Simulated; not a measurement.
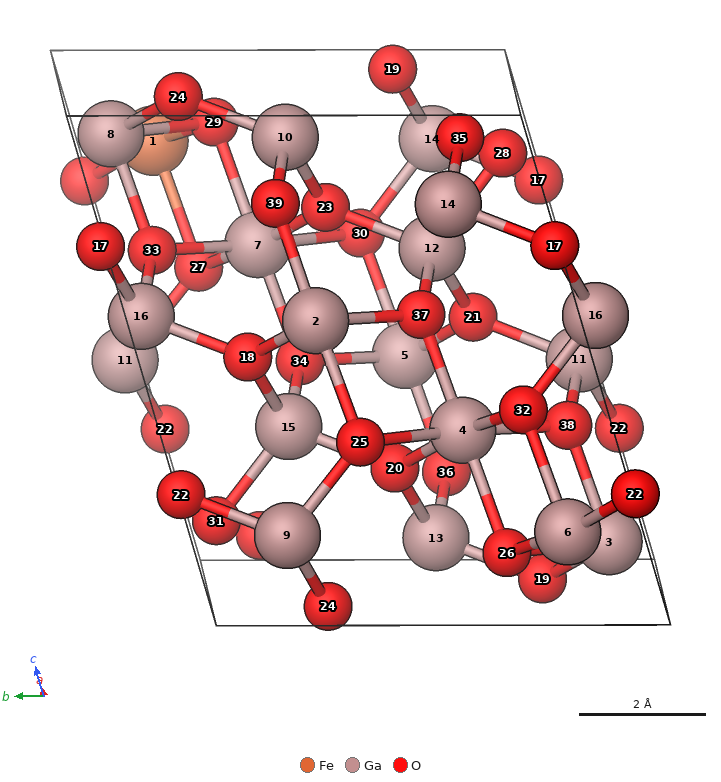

The input geometry (ball-and-stick view of the cell of the calculation, seen at an oblique angle; atoms are numbered from 1 in the order of the input).

**Run report: Ga$_{15}$FeO$_{24}$, geometry relaxation (part 1 of 3)**

Ga$_{15}$FeO$_{24}$ (defect cell, 40 atoms in the cell), computed with DFT PBE, scalar-relativistic, plane waves, PAW, spin-polarised.

The structure derives from a Materials Project entry. It belongs to a series of runs on one base structure; here: Fe on a Ga site (i), charge +0, atoms relaxed at the host's cell, started again with a moment of 1 μB. Figures and captions count atoms from 1; the log counts them from 0 in places.

Input file
```yaml
crystal:
  lattice:
    - [4.8291132318, -1.5416465346, 5.7151610012]
    - [6.2270969513, 4.6249396037, 0.006223738]
    - [-1.3979837194, 6.1665861383, 5.7089372632]
  atoms:
    - { symbol: Fe, position: [0.8555576341, 0.8307527619, 0.8412528959], spin: 1.0 }
    - { symbol: Ga, position: [0.0986038679, 0.5849633158, 0.5851132971] }
    - { symbol: Ga, position: [0.5971882196, 0.0856737092, 0.0866423896] }
    - { symbol: Ga, position: [0.3491892575, 0.3339710385, 0.3375271169] }
    - { symbol: Ga, position: [0.9001442361, 0.4158199118, 0.4135388539] }
    - { symbol: Ga, position: [0.1504587218, 0.1670145478, 0.1634255635] }
    - { symbol: Ga, position: [0.6519546513, 0.6668528492, 0.6634136425] }
    - { symbol: Ga, position: [0.4021300806, 0.9164514513, 0.9132006397] }
    - { symbol: Ga, position: [0.0369992102, 0.7853132469, 0.1719964511] }
    - { symbol: Ga, position: [0.2886876717, 0.5344028821, 0.9204487856] }
    - { symbol: Ga, position: [0.7849492571, 0.0344204303, 0.4206919057] }
    - { symbol: Ga, position: [0.5346360379, 0.2848172667, 0.670882952] }
    - { symbol: Ga, position: [0.7134912356, 0.464814659, 0.0802337812] }
    - { symbol: Ga, position: [0.9658227435, 0.2166751195, 0.8299525139] }
    - { symbol: Ga, position: [0.4647807079, 0.7150558507, 0.3306533362] }
    - { symbol: Ga, position: [0.216526271, 0.9665340897, 0.5790547756] }
    - { symbol: O, position: [1.0022845721, 0.0093787973, 0.7437366716] }
    - { symbol: O, position: [0.2497904524, 0.7588046249, 0.4946166459] }
    - { symbol: O, position: [0.7504680222, 0.2572748114, 0.9941017239] }
    - { symbol: O, position: [0.4987889459, 0.5086996043, 0.2443012432] }
    - { symbol: O, position: [0.7505396983, 0.2407075583, 0.5075392853] }
    - { symbol: O, position: [0.0008694991, 0.9926539372, 0.257085464] }
    - { symbol: O, position: [0.5015093475, 0.4924665673, 0.7554659798] }
    - { symbol: O, position: [0.24933791, 0.7431713194, 0.0056437509] }
    - { symbol: O, position: [0.0880465129, 0.5646984227, 0.3481157126] }
    - { symbol: O, position: [0.3375112261, 0.3158318062, 0.0988836765] }
    - { symbol: O, position: [0.8388907749, 0.812856897, 0.5952140659] }
    - { symbol: O, position: [0.5834465096, 0.0681490975, 0.8505836413] }
    - { symbol: O, position: [0.6592764704, 0.6837642738, 0.9026473952] }
    - { symbol: O, position: [0.9128515146, 0.4352709007, 0.6519348072] }
    - { symbol: O, position: [0.4125468255, 0.9349159958, 0.1529368192] }
    - { symbol: O, position: [0.1621158717, 0.1858911796, 0.4013409453] }
    - { symbol: O, position: [0.4283957816, 0.901244917, 0.6812618006] }
    - { symbol: O, position: [0.6772593635, 0.6490342608, 0.4321604107] }
    - { symbol: O, position: [0.1770981004, 0.1497499497, 0.9332936272] }
    - { symbol: O, position: [0.9261804403, 0.4006549349, 0.1819950648] }
    - { symbol: O, position: [0.3225845763, 0.3507749928, 0.5680168109] }
    - { symbol: O, position: [0.5725793441, 0.1009924144, 0.3181088914] }
    - { symbol: O, position: [0.0762557232, 0.5974488706, 0.8181735124] }
    - { symbol: O, position: [0.8230008365, 0.8505971492, 0.0713104023] }
  host:
    lattice:
      - [6.2270969513, -1.5416465346, 0.006223738]
      - [6.2270969513, 1.5416465346, 0.006223738]
      - [-1.3979837194, 0.0, 5.7089372632]
    atoms:
      - { symbol: Ga, position: [0.3414969627, 0.3414969627, 0.6858233482] }
      - { symbol: Ga, position: [0.6585030373, 0.6585030373, 0.3141766518] }
      - { symbol: Ga, position: [0.910073698, 0.910073698, 0.2052722654] }
      - { symbol: Ga, position: [0.089926302, 0.089926302, 0.7947277346] }
      - { symbol: O, position: [0.5039752961, 0.5039752961, 0.7433114553] }
      - { symbol: O, position: [0.4960247039, 0.4960247039, 0.2566885447] }
      - { symbol: O, position: [0.8263047161, 0.8263047161, 0.4356657556] }
      - { symbol: O, position: [0.1736952839, 0.1736952839, 0.5643342444] }
      - { symbol: O, position: [0.1635091309, 0.1635091309, 0.1092019206] }
      - { symbol: O, position: [0.8364908691, 0.8364908691, 0.8907980794] }
basis:
  ecutwfc: 420
  xc_grid: 2
kpoints:
  mp_grid: { grid: [3, 3, 3], shift: [0.0, 0.0, 0.0] }
hamiltonian:
  xc: pbe
scf:
  occupations: { method: gaussian, width: 0.01 }
output:
  forces: true
  stress: false
  eigenvalues: true
  populations: true
  charged_corrections: { defect_position: [0.8490344, 0.83395953, 0.83678895] }
  write_density: true
  write_potential: true
  elf: true
  volumetric_format: npy
magnetization:
  spin_polarized: true
relax:
  adjacent_minimum: "off"
  f_tol: 0.025
  max_steps: 45
```

Command:
```bash
dft run input.yaml --threads 4 --pin off --max-ram 8192MiB --backend cpu --events-out ev --progress --plain --runs-dir out
```

What the program printed
```
Engine: dft, x86_64-unknown-linux-gnu
Pseudopotentials: kind: paw
Pseudopotential: Fe, paw, valence charge 16, recommended cutoff 420 eV (normal), Fe.paw
Pseudopotential: Ga, paw, valence charge 13, recommended cutoff 420 eV (normal), Ga.paw
Pseudopotential: O, paw, valence charge 6, recommended cutoff 420 eV (normal), O.paw
Functional definition: PBE
  parameter kappa = 0.804
  parameter beta = 0.06672455060314922
  exchange = pbe_x(kappa = kappa, mu = beta*pi^2/3)
  correlation = pbe_c(beta = beta)
Crystal: 40 atoms, lattice volume = 438.553 Å³
Basis set: ecut = 420 eV, 8573 PW (Γ), exchange–correlation on 108×108×120 points (8 copies of the dense FFT grid, shifted against one another)
Bands: 218, of which v1, the nominal top of the filled ones, is band 178 counted from 1 (177 counted from 0)
Symmetry: 1 space group operations
Space group: P1 (ITA 1), of the structure as read, at distance tolerance 7.6e-5 Å
Magnetic group: BNS 1.1 (UNI 1), of the structure as read, at distance tolerance 7.6e-5 Å
k-points: 14 of 27 (time reversal used)
Non-local potential: Fe, projectors of the file, l = 0: 3, l = 1: 2, l = 2: 3, l = 3: 1
Non-local potential: Ga, projectors of the file, l = 0: 2, l = 1: 2, l = 2: 3, l = 3: 1
Non-local potential: O, projectors of the file, l = 0: 2, l = 1: 2, l = 2: 1
PAW form: soft (Blöchl's): semilocal exchange-correlation on the pseudo side does not see the compensation charge
PAW one-centre angular grid: Fe, 590 points (default); XC on 64 Gauss nodes
PAW one-centre angular grid: Ga, 590 points (default); XC on 64 Gauss nodes
PAW one-centre angular grid: O, 110 points (default); XC on 64 Gauss nodes
Initial density: superposition of atomic densities (chi_scale 0.1, normalization cell, long waves kept (reshape's long-wave potential 0.07 eV rms))
Starting moments: Σ|m| = 1 μB on 1 of 40 sites
Initial wavefunctions: pseudopotential atomic-orbital guess
Functional: x = pbe(κ = 0.804, μ = 0.2195149727645171), c = pbe(β = 0.06672455060314922)
SCF iter   1: F=—  HF=-74862.824881 eV  |F-HF|=—  |Δ(HF+E_count)|=         —  Δρ=5.79e-2 (↑5.79e-2 ↓5.70e-2)  dr2=3.18e1  dr2_m=2.97e-1  M=1.000 μB ∫|m|=1.242 μB  β_m=0.30  ethr=3.10e-3  ⟨swp⟩=6.5  Hψ=21540  notcnv=0  defer=34
Mixer restart at iter 1: flushing history
preconditioner: auto → Resta (q_TF=auto, 2.634 Å⁻¹)  ε∞=4.5  [insulator: Δε(μ)=0.022 eV  Ē_g=17.782 eV  σ=0.010 eV  W_gap=0.88  n_scr=132 (ndim 8)  ℏωp=33.0 eV  f_vac=0.000  D(μ)=6.36/eV (n_scr^D=28)  ε∞_Penn≈4.5]
spin=Collinear: Resta preconditioning applied to the charge; magnetization (m = ρ↑ − ρ↓) channel mixes plain (no charge-response kernel on spin).
SCF iter   2: F=—  HF=-74858.505368 eV  |F-HF|=—  |Δ(HF+E_count)|=    4.32e0  Δρ=3.65e-2 (↑3.59e-2 ↓3.65e-2)  dr2=1.09e1  dr2_m=1.74e-1  M=1.000 μB ∫|m|=1.199 μB  β_m=0.48  ethr=3.10e-3  ⟨swp⟩=3.0  Hψ=12222  notcnv=0  defer=974
SCF iter   3: F=—  HF=-74855.798191 eV  |F-HF|=—  |Δ(HF+E_count)|=    2.71e0  Δρ=1.44e-2 (↑1.44e-2 ↓1.39e-2)  dr2=2.33e0  dr2_m=1.67e-2  M=1.000 μB ∫|m|=1.240 μB  β_m=0.50  ethr=3.07e-3  ⟨swp⟩=4.0  Hψ=11714  notcnv=0  defer=989
SCF iter   4: F=—  HF=-74855.418108 eV  |F-HF|=—  |Δ(HF+E_count)|=   3.80e-1  Δρ=4.71e-3 (↑4.71e-3 ↓4.63e-3)  dr2=2.58e-1  dr2_m=1.11e-2  M=1.000 μB ∫|m|=1.243 μB  β_m=0.54  ethr=6.55e-4  ⟨swp⟩=3.0  Hψ=11753  notcnv=0  defer=990
SCF iter   5: F=—  HF=-74858.017473 eV  |F-HF|=—  |Δ(HF+E_count)|=         —  Δρ=6.23e-2 (↑6.10e-2 ↓6.23e-2)  dr2=7.77e-1  dr2_m=1.43e1  M=5.000 μB ∫|m|=5.003 μB  β_m=1.00  ethr=7.26e-5  ⟨swp⟩=3.0  Hψ=12190  notcnv=0  defer=989
Mixer restart at iter 5: flushing history
SCF iter   6: F=—  HF=-74856.163147 eV  |F-HF|=—  |Δ(HF+E_count)|=    1.85e0  Δρ=1.18e-2 (↑5.12e-3 ↓1.18e-2)  dr2=6.92e-1  dr2_m=2.24e-1  M=5.000 μB ∫|m|=5.043 μB  β_m=0.54  ethr=1.41e-5  ⟨swp⟩=4.5  Hψ=16613  notcnv=0  defer=989
SCF iter   7: F=—  HF=-74856.180953 eV  |F-HF|=—  |Δ(HF+E_count)|=   1.78e-2  Δρ=5.22e-3 (↑5.22e-3 ↓3.16e-3)  dr2=7.38e-2  dr2_m=5.16e-2  M=5.000 μB ∫|m|=5.042 μB  β_m=0.61  ethr=1.41e-5  ⟨swp⟩=3.8  Hψ=12072  notcnv=0  defer=955
SCF iter   8: F=—  HF=-74856.148462 eV  |F-HF|=—  |Δ(HF+E_count)|=         —  Δρ=2.43e-3 (↑1.28e-3 ↓2.43e-3)  dr2=3.81e-2  dr2_m=1.03e-2  M=5.000 μB ∫|m|=5.044 μB  β_m=0.61  ethr=1.41e-5  ⟨swp⟩=2.5  Hψ=12023  notcnv=0  defer=965
Mixer restart at iter 8: flushing history
SCF iter   9: F=—  HF=-74856.146553 eV  |F-HF|=—  |Δ(HF+E_count)|=   1.91e-3  Δρ=1.33e-3 (↑1.33e-3 ↓5.26e-4)  dr2=5.26e-3  dr2_m=1.23e-3  M=5.000 μB ∫|m|=5.044 μB  β_m=0.64  ethr=1.07e-5  ⟨swp⟩=2.5  Hψ=11384  notcnv=0  defer=965
SCF iter  10: F=—  HF=-74856.146228 eV  |F-HF|=—  |Δ(HF+E_count)|=   3.24e-4  Δρ=3.68e-4 (↑1.90e-4 ↓3.68e-4)  dr2=1.67e-3  dr2_m=1.09e-4  M=5.000 μB ∫|m|=5.045 μB  β_m=0.64  ethr=1.48e-6  ⟨swp⟩=2.5  Hψ=11815  notcnv=0  defer=965
SCF iter  11: F=—  HF=-74856.146144 eV  |F-HF|=—  |Δ(HF+E_count)|=   8.39e-5  Δρ=2.83e-4 (↑1.21e-4 ↓2.83e-4)  dr2=4.19e-4  dr2_m=5.66e-5  M=5.000 μB ∫|m|=5.046 μB  β_m=0.82  ethr=4.71e-7  ⟨swp⟩=2.0  Hψ=11161  notcnv=0  defer=965
SCF iter  12: F=—  HF=-74856.146292 eV  |F-HF|=—  |Δ(HF+E_count)|=   1.48e-4  Δρ=9.68e-5 (↑8.67e-5 ↓9.68e-5)  dr2=8.66e-5  dr2_m=2.70e-6  M=5.000 μB ∫|m|=5.046 μB  β_m=0.74  ethr=1.18e-7  ⟨swp⟩=2.0  Hψ=11184  notcnv=0  defer=965
SCF iter  13: F=—  HF=-74856.146301 eV  |F-HF|=—  |Δ(HF+E_count)|=   8.30e-6  Δρ=3.82e-5 (↑1.55e-5 ↓3.82e-5)  dr2=1.10e-5  dr2_m=1.12e-6  M=5.000 μB ∫|m|=5.046 μB  β_m=0.81  ethr=2.44e-8  ⟨swp⟩=2.0  Hψ=11073  notcnv=0  defer=965
SCF iter  14: F=-74856.146298 eV  HF=-74856.146303 eV  |F-HF|=4.79e-6  |Δ(HF+E_count)|=   2.63e-6  Δρ=2.79e-5 (↑1.03e-5 ↓2.79e-5)  dr2=5.99e-6  dr2_m=4.70e-7  M=5.000 μB ∫|m|=5.046 μB  ethr=3.09e-9  ⟨swp⟩=13.3  Hψ=51780  notcnv=0
SCF 1 converged in 14 iterations: F = -74856.146298 eV  dr2 = 5.99e-6
  greatest PAW one-centre occupation: 1.003 electrons in one spin orbital (limit 2), on the Fe atom at site 0 (counted from 0), in its partial waves of l = 1
relax step   1: F+E_penalty+E_count = -74856.14629839 eV  Δ(F+E_penalty+E_count) = +0.000e0 eV  max|allowed force component| = 1.705e-2 eV/Å  Δτ_max = 0.0000 Å  (14 SCF iters, dr2 threshold 1.56e-5 eV, accepted)
Initial density: handed on by an earlier stage of this run
Starting moments: Σ|m| = 1 μB on 1 of 40 sites; this step starts from the density that it was given
Initial wavefunctions: those handed on with the density
iter 1 solved again at ethr=4.52e-10 eV; its pass at ethr=3.10e-3 eV (dr2=1.60e-6 eV) is discarded
SCF iter   1: F=—  HF=-74856.146302 eV  |F-HF|=—  |Δ(HF+E_count)|=         —  Δρ=1.14e-5 (↑1.00e-5 ↓1.14e-5)  dr2=1.61e-6  dr2_m=1.24e-8  M=5.000 μB ∫|m|=5.046 μB  β_m=0.65  ethr=4.52e-10  ⟨swp⟩=1.0  Hψ=14280  notcnv=0
preconditioner: auto → Resta (q_TF=auto, 2.634 Å⁻¹)  ε∞=4.8  [insulator: Δε(μ)=1.103 eV  Ē_g=16.864 eV  σ=0.010 eV  W_gap=1.00  n_scr=132 (ndim 8)  ℏωp=33.0 eV  f_vac=0.021  D(μ)=0.00/eV (n_scr^D=0)  ε∞_Penn≈4.8]
spin=Collinear: Resta preconditioning applied to the charge; magnetization (m = ρ↑ − ρ↓) channel mixes plain (no charge-response kernel on spin).
SCF iter   2: F=—  HF=-74856.146303 eV  |F-HF|=—  |Δ(HF+E_count)|=   3.19e-7  Δρ=6.00e-6 (↑5.31e-6 ↓6.00e-6)  dr2=4.61e-7  dr2_m=2.78e-8  M=5.000 μB ∫|m|=5.046 μB  β_m=0.44  ethr=4.52e-10  ⟨swp⟩=2.0  Hψ=11074  notcnv=0
SCF iter   3: F=—  HF=-74856.146303 eV  |F-HF|=—  |Δ(HF+E_count)|=   2.50e-8  Δρ=3.74e-6 (↑2.42e-6 ↓3.74e-6)  dr2=1.79e-7  dr2_m=1.27e-8  M=5.000 μB ∫|m|=5.046 μB  β_m=0.72  ethr=1.30e-10  ⟨swp⟩=2.0  Hψ=9902  notcnv=0
SCF iter   4: F=—  HF=-74856.146303 eV  |F-HF|=—  |Δ(HF+E_count)|=   1.59e-7  Δρ=1.31e-6 (↑1.08e-6 ↓1.31e-6)  dr2=2.64e-8  dr2_m=2.09e-10  M=5.000 μB ∫|m|=5.046 μB  β_m=0.65  ethr=5.03e-11  ⟨swp⟩=2.0  Hψ=10391  notcnv=0
SCF iter   5: F=-74856.146303 eV  HF=-74856.146303 eV  |F-HF|=1.34e-8  |Δ(HF+E_count)|=   4.83e-9  Δρ=1.70e-6 (↑5.00e-7 ↓1.70e-6)  dr2=1.78e-8  dr2_m=1.83e-9  M=5.000 μB ∫|m|=5.046 μB  ethr=7.44e-12  ⟨swp⟩=5.7  Hψ=35893  notcnv=0
SCF 2 converged in 5 iterations: F = -74856.146303 eV  dr2 = 1.78e-8
relax step   2: F+E_penalty+E_count = -74856.14630280 eV  Δ(F+E_penalty+E_count) = -4.403e-6 eV  max|allowed force component| = 1.743e-2 eV/Å  Δτ_max = 0.0000 Å  (5 SCF iters, accepted)
```

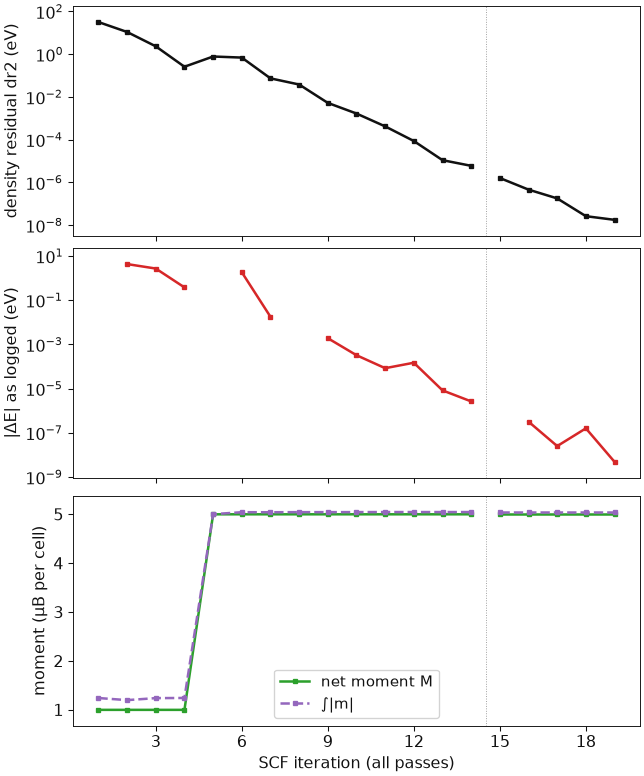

Convergence of the self-consistent field: density residual dr2, size of the energy change and magnetic moment against the SCF iteration. The dotted lines part the SCF passes of the relaxation: geometry steps, rejected trials and re-solves on a re-selected basis. The passes take 14 and 5 iterations. The net moment goes from 1.0 to 5.0 μB per cell.

```
SCF converged after 5 iterations
Magnetization: 5.0000 μB (180.0000 up, 175.0000 down)
Absolute magnetization: 5.0466 μB (∫|ρ↑−ρ↓|, with the PAW one-centre terms)
Spin contamination: 0.0048 ħ² per cell (⟨S²⟩ above its minimum at these occupations)
Per-site moments (μB) at R_I (Å): [(3.7562423282632795, 0.8075871052838204), (0.0020825265004325096, 0.8116844535993706), (0.002087494392207954, 0.8119702437305408), (0.00037168718876688173, 0.8089879717952807), (-3.363335685467327e-5, 0.8088176286525766), (0.0003246683776529967, 0.8082011644832573), (0.0008097949550455567, 0.8117836790682104), (0.0004504135957193211, 0.8125840110995499), (0.0031766936712444875, 0.7654868776776659), (0.003075856719176172, 0.7650184390720243), (0.0011123136479094591, 0.7667276656369109), (0.0011665845144095397, 0.7668443698878167), (0.0012050185482593574, 0.7672083579164974), (0.0026708382751269083, 0.7650768801268992), (0.00017194593623552764, 0.7651006360393853), (0.0026773967892474164, 0.7653700686448154), (0.11431319291110774, 0.7673530743703543), (0.0033424492898022117, 0.7675306398805156), (0.0053103425538532905, 0.7675714395688992), (0.00250036282576284, 0.7672083579164974), (0.0009372042134689559, 0.7677450867830159), (0.006680457961242246, 0.7654868776776659), (0.007971561619930347, 0.7650184390720243), (0.0017467519882049798, 0.7669782861239429), (0.0033357202157504005, 0.778937170729461), (0.003693560968334444, 0.7794638019747018), (0.06582602164377364, 0.7780542308224215), (0.06561247216814149, 0.7785826226349445), (0.08146060424212016, 0.7794692520607498), (0.007471903903289065, 0.7794343431620322), (0.004457075910344686, 0.7809941557181629), (0.00388210467206065, 0.780523646908362), (0.007040235784646968, 0.7653700686448154), (0.003762153809282353, 0.7651006360393853), (0.008121829399052406, 0.7650768801268992), (0.0002495931285213632, 0.767462786509456), (0.004209751984899621, 0.7668443698878167), (0.0037828545677513646, 0.7667276656369109), (0.1476939436082594, 0.7685999755738748), (0.14835333466254882, 0.7680962209689334)]
Free energy (F): -74856.146303 eV
Harris-Foulkes:  -74856.146303 eV  (|F-HF|=1.34e-8)
Internal energy: -74856.146303 eV  (E = F + TS)
E sigma→0 (E₀):  -74856.146303 eV
Fermi energy:    8.886950 eV
```

Run time: the PBE relaxation behind this (40 atoms in its input) needed 4.9 min (wall time) on 4 threads of Intel Xeon at 2.7 GHz, with a peak memory of 3.4 GiB. The machine was shared, so the time is rough. The program was a development build.
